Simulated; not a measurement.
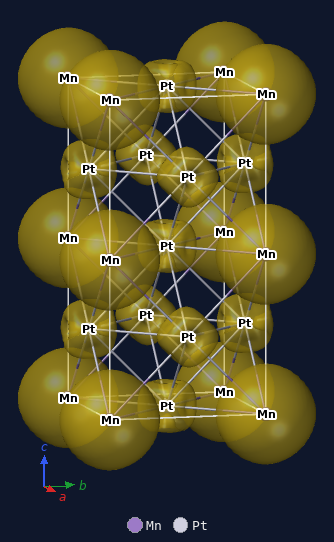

The picture shows: MnPt₃. Isosurfaces of the spin density (up minus down) at +0.05 (yellow) and −0.05 e/Å³ (cyan), seen slightly off an axis. Sticks mark near contacts.

Space group Pm-3m; spin-polarised.

All numbers below come from DFT PBEsol, scalar-relativistic, plane waves, PAW.

In a PAW calculation such maps are meaningful between the atoms, not at the nuclei.

```xyz
8
Lattice="3.8731 0.0000 0.0000 0.0000 3.8731 0.0000 0.0000 0.0000 7.7461" Properties=species:S:1:pos:R:3 pbc="T T T"
Mn    0.0000    0.0000    3.8731
Mn    0.0000    0.0000    0.0000
Pt    0.0000    1.9365    1.9365
Pt    0.0000    1.9365    5.8096
Pt    1.9365    0.0000    1.9365
Pt    1.9365    0.0000    5.8096
Pt    1.9365    1.9365    3.8731
Pt    1.9365    1.9365    0.0000
```

Where is the spin, and how is it ordered?

The spin density sits on Mn: +3.7 μB (×2) in one cell of 8 atoms, with smaller moments on other sites: Pt (up to +0.16 μB): parallel moments (a ferromagnetic arrangement) in this solution. The cell of the calculation (8 atoms) carries 8.4 μB of net spin moment. Only one sign reaches the isovalue.

Time and hardware: the PBEsol single point behind this (8 atoms in its input) took 1.8 min of wall time on 2 threads of Arm Neoverse V1, with a peak memory of 1.3 GiB. Command: `dft run input.yaml --threads 2 --pin off --max-ram 5120MiB --backend cpu --events-out ev --progress --plain --runs-dir out`. The host was shared, so the time is rough. The program was a development build.
